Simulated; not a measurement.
# Fermi surface of one free-standing VClO layer cut from the bulk crystal (space group of the slab cell Pmmn)

```xyz
6
Lattice="3.3000 0.0000 0.0000 0.0000 3.7800 0.0000 0.0000 0.0000 18.1874" Properties=species:S:1:pos:R:3 pbc="T T T"
V     0.0000    1.8900   10.0018
V     1.6500    0.0000    8.1856
Cl    1.6500    1.8900   11.6874
Cl    0.0000    0.0000    6.5000
O     1.6500    1.8900    8.7314
O     0.0000    0.0000    9.4560
```

All numbers here come from an electronic-structure code, DFT PBE, scalar-relativistic, plane waves, PAW; levels and slopes on a dense k mesh at the converged density. Collinear spin polarisation. k mesh for the levels: 46×40×1. Cell and positions as given, without relaxation.

### 1. The sheets

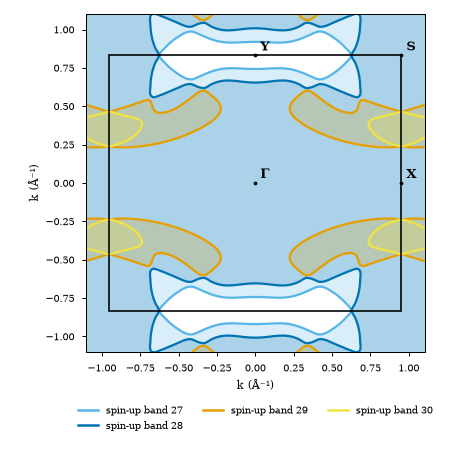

Fermi surface of this layer. Contours mark where each band crosses the level; filled states are shaded.

**What does each sheet look like, and where are the electron and hole pockets?**

Four bands cross the Fermi level.

Spin-up band 27: one hole pocket centred at Y (8.1 % of the zone).
Spin-up band 28: one hole pocket centred at Y (17 % of the zone).
Spin-up band 29: two electron closed contours on the X–S line (each 10 % of the zone).
Spin-up band 30: two electron closed contours on the X–S line (each 2.1 % of the zone).

**How large is the density of states at the Fermi level?**

The density of states at the Fermi level is 5.6 states/eV per primitive cell.

### 2. Shifting the Fermi level

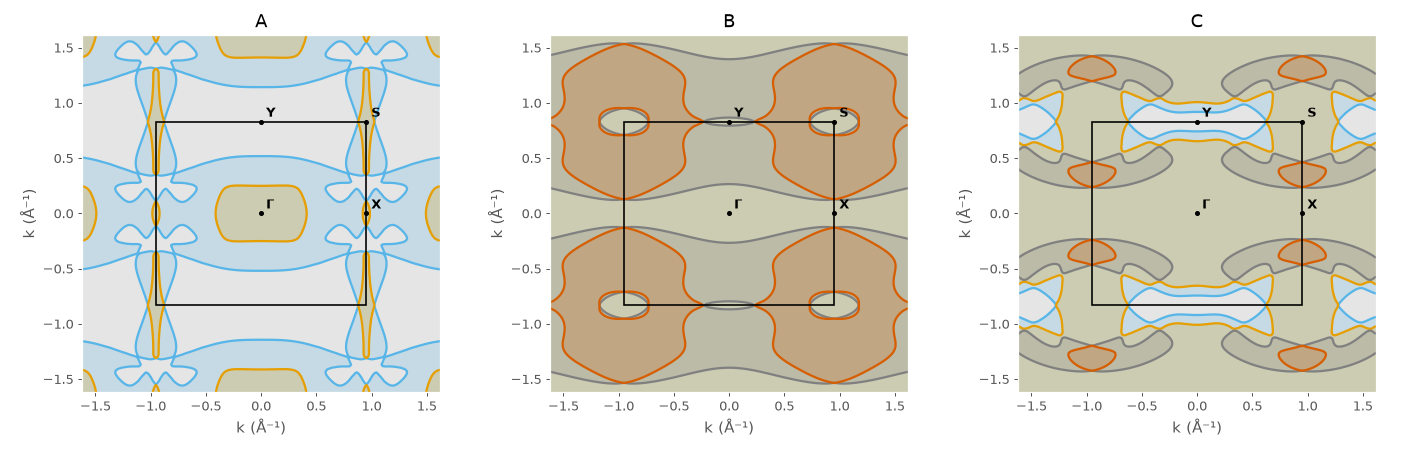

Constant-energy contours of this layer at the Fermi level, 0.25 eV below it and 0.25 eV above it, in shuffled order (rigid bands, one colour a band; states under the level are shaded).

**Order the panels by energy.**

A lies 0.25 eV below, C is the Fermi surface and B lies 0.25 eV above: electron regions grow and hole regions shrink with energy.

**What does the calculation give for the electrons per cell that each shift takes, and for the density of states?**

Lowering the level removes 1.3 electrons per primitive cell and raising it adds 1.1. The density of states goes from 14 through 5.6 to 3.6 states/eV.

### 3. Cuts and bands

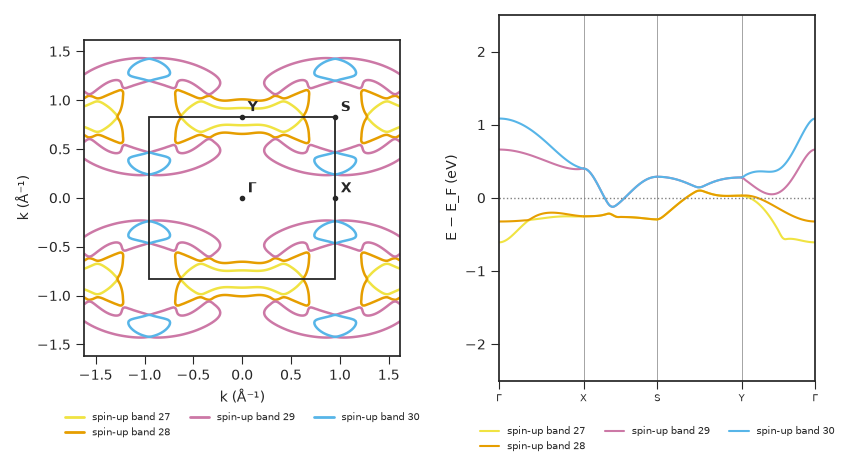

This layer: cut through the Fermi surface in the plane of the sheet, and the bands that cross the Fermi level.

**Give each band's level at the labelled points, in eV from the Fermi level.**

```csv
band,Γ,X,Y,S
spin-up band 27,−0.61,−0.25,+0.03,−0.29
spin-up band 28,−0.32,−0.25,+0.03,−0.29
spin-up band 29,+0.66,+0.40,+0.28,+0.29
spin-up band 30,+1.08,+0.40,+0.28,+0.29
```

Negative values are filled states.

No Hubbard term was used, so a compound that is really a magnetic or Mott insulator can come out metallic. The run ends with a net moment of 4.0 μB a cell, the order reached from its starting moments, not necessarily the lowest. Necks and pockets thinner than about two mesh steps aren't resolved, so separate pockets may in truth be joined.

Cost: 4.4 min on 2 threads of Arm Neoverse V1, with other jobs on the host, peak memory 3 GiB.
